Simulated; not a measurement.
# N_O in HfO2 (P2_1/c): charge-transition levels and formation energies, part 2 of 2

Wanted: the transition levels of a substitutional impurity in HfO2 (P2_1/c), from a cell of 96 host atoms with 1 O taken out and 1 N put in.

Place-levels on r2SCAN runs: charge-transition levels and formation energies with image-charge correction and potential alignment at the atomic sites; PAW set soft_1.

So far: The structure; Charge states; Placing the levels, r2SCAN.

**3. Placing the levels, r2SCAN (continued)**

Levels between the charges placed, in eV above the valence top:

|  | gap (eV) | (+1/0) | (0/−1) |
| --- | --- | --- | --- |
| r2SCAN | 4.60 | 0.70 | 1.41 |

Corrections by state:

| charge | moment (μB) | image terms and alignment (eV) | band filling (eV) | ε used | over the lowest of its charge, as the program ranks them, band filling apart (eV) |
| --- | --- | --- | --- | --- | --- |
| +1 | 2.0 | 0.097 | - | principal values (14.94, 18.84, 20.97) | 0.000 |
| 0 | 1.0 | 0.000 | - | - | 0.000 |
| −1 | 0.0 | 0.095 | - | principal values (14.94, 18.84, 20.97) | 0.000 |
| +1 | 0.0 | 0.081 | - | principal values (14.94, 18.84, 20.97) | 0.912 |

The charged structures listed were also run neutral, and place-levels reads from each pair, by the potential or the spins, how wide the charge is by which they differ; that can be the carrier of either run.

| charge | rms radius (Å) | spread where it is widest against the cell (Å) | wide from (Å) | reading |
| --- | --- | --- | --- | --- |
| +1 | 1.4 | 1.12 | 1.81 | narrow |
| −1 | 1.6 | 1.15 | 1.79 | narrow |

The neutral runs of these pairs need not share the spin of the lowest neutral state, and very wide values only mean spread over the cell.

From the program's caveats on the states, each cut to its opening words:

- charge +1 (2 μB), 0 (1 μB): flagged: stability check not made

The host's formation energy from the elements is -3.796 eV per atom; it sets how far the chemical potentials can move.

Limit set by the element alone; other compounds of these elements are not counted. Chemical potentials from the elements' reference states: Hf 0.00 eV, O -5.69 eV, N 0.00 eV. Formation energies (Hf-rich), with the Fermi level at the valence top and at the conduction bottom (gap 4.60 eV):

| charge | at valence top (eV) | at conduction bottom (eV) | correction included (eV) |
| --- | --- | --- | --- |
| +1 | -0.88 | 3.71 | 0.10 |
| 0 | -0.18 | -0.18 | 0.00 |
| −1 | 1.23 | -3.36 | 0.09 |

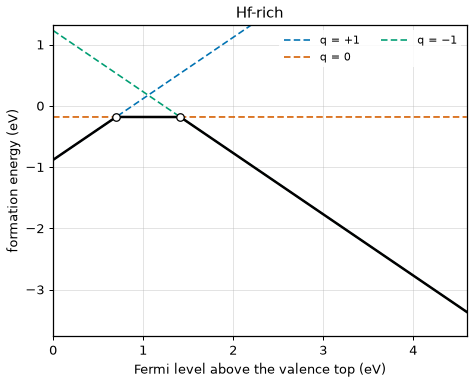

Formation energy against Fermi level; the thick line follows the lowest charge state and circles mark the transition levels.

Limit set by the element alone; other compounds of these elements are not counted. Chemical potentials from the elements' reference states: O 0.00 eV, Hf -11.39 eV, N 0.00 eV. Formation energy by charge state (O-rich; gap 4.60 eV):

| charge | at valence top (eV) | at conduction bottom (eV) | correction included (eV) |
| --- | --- | --- | --- |
| +1 | 4.81 | 9.41 | 0.10 |
| 0 | 5.51 | 5.51 | 0.00 |
| −1 | 6.92 | 2.33 | 0.09 |

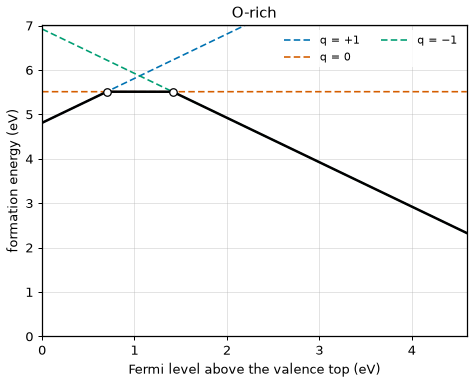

Formation energy against Fermi level; the thick line follows the lowest charge state and circles mark the transition levels.

The charge transition levels (eV, zero at the valence-band top of the host):

|  | conduction bottom | valence top |
| --- | --- | --- |
| N_O | 4.60 | 0.00 |

|  | level | energy (eV) |
| --- | --- | --- |
| N_O | (+1/0) | 0.70 |
| N_O | (0/−1) | 1.41 |

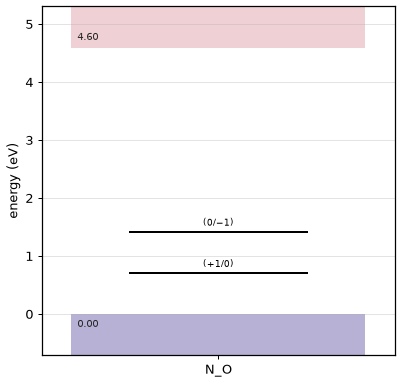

Charge transition levels. Shaded: valence and conduction bands.

**4. The same at the relaxations' own k-points**

The relaxations' own energies give the levels at their sampling, for comparison.

Contents of levels.relax_mesh.yaml:

```yaml
host:
  run: host.relax.run
  levels_from: { run: edges.relax.run }
states: [qm1.relax.run, q0_M1.relax.run, qp1.relax.run, qp1_M2.relax.run]
chemical_potentials:
  O:
    energy: -565.989614
    dataset: <sha256 of the dataset>
  "N":
    energy: -384.814403
    dataset: "<sha256 of the dataset>"
```

Started as:

```console
dft place-levels levels.relax_mesh.yaml -- --threads 6 --pin off --max-ram 37683MiB
```

Output:

```text
(+1/0) 0.702 eV above the valence edge, 3.894 eV under the conduction edge
(0/-1) 1.412 eV above the valence edge, 3.184 eV under the conduction edge
formation energy of charge +1: +4.811 eV with the Fermi level at the valence edge
formation energy of charge 0: +5.512 eV with the Fermi level at the valence edge
formation energy of charge -1: +6.924 eV with the Fermi level at the valence edge
  edges by r2scan of host.levels_from (edges.relax.run), its mesh sampled to repeats of 30.69 Å (the valence edge +0.096 eV and the conduction edge -0.182 eV from those of the host's own run), gap 4.596 eV; the host is sampled to repeats of 14.56 Å
[... the lines on each state left out ...]
```

It took 0.19 s on 6 threads of AMD EPYC 7R13 (Zen 3), shared host.

Levels between neighbouring charges, in eV above the valence top:

|  | gap (eV) | (+1/0) | (0/−1) |
| --- | --- | --- | --- |
| one point at (¼, ¼, ¼) | 4.60 | 0.70 | 1.41 |
| a 2×2×2 shifted mesh | 4.60 | 0.70 | 1.41 |

Going from one point at (¼, ¼, ¼) to a 2×2×2 shifted mesh moves the levels that carry no band-filling term by up to 0.00 eV and formation energies against the elements by up to 0.00 eV.

**5. What came out**

```yaml
gap_of_the_host: 4.60 eV (r2SCAN)
level_plus_1_over_0: 0.70 eV above the valence top
level_0_minus_1: 1.41 eV above the valence top
lowest_of_the_charges_placed_just_above_the_valence_top_0p02_ev: +1
lowest_of_the_charges_placed_just_below_the_conduction_bottom_0p02_ev: −1
lowest_formation_energy_at_mid_gap_of_the_charges_run_hf_rich: -1.07 eV
lowest_formation_energy_at_mid_gap_of_the_charges_run_o_rich: 4.63 eV
```

In words: Of the charges placed (−1, 0 and +1), the lowest changes at 0.70 eV (+1/0) and 1.41 eV (0/−1) above the valence top, in a gap of 4.60 eV. Charges above +1 and below −1 were not placed, so these runs say nothing of levels that involve them. States placed: +1 at 2 μB and 0 μB; 0 at 1 μB; −1 at 0 μB. Other spin states or structures, where not listed, weren't placed. N is taken at its element; compounds, which aren't counted here, bound the chemical potentials and would shift these formation energies. The lowest formation energy (Hf-rich) is negative across the gap, so the defect would form by itself: these chemical potentials lie beyond what competing compounds allow, or the host is unstable against it. Going from one point at (¼, ¼, ¼) to a 2×2×2 shifted mesh moves the levels that carry no band-filling term by up to 0.00 eV and formation energies against the elements by up to 0.00 eV. What this leaves open: r2SCAN makes the gap too small and tends to spread out bound carriers; where a gas molecule sets a chemical potential or the host's formation energy, its binding is uncorrected; spin–orbit coupling, which can matter with heavy atoms, is left out.

[Logs are printed without paths, hosts, clocks, repeated set-up lines and the standing remarks that a program may print on its own settings, such as how far it seeks lower states.]

[Hosts, paths, dates, database ids (printed as entryN), source tags and the programs' standing remarks are cut or masked in the printed files.]

[Where a table of states has a column of steps, it counts the stored structures, which are thinned; the runs took as many ionic steps or more.]

[A defect's name tells the site on which it was built; relaxed atoms can leave that site.]

[For some hosts the program warned that the k-mesh of the response run may be too coarse for force constants and the static dielectric constant; such warnings are not shown here.]
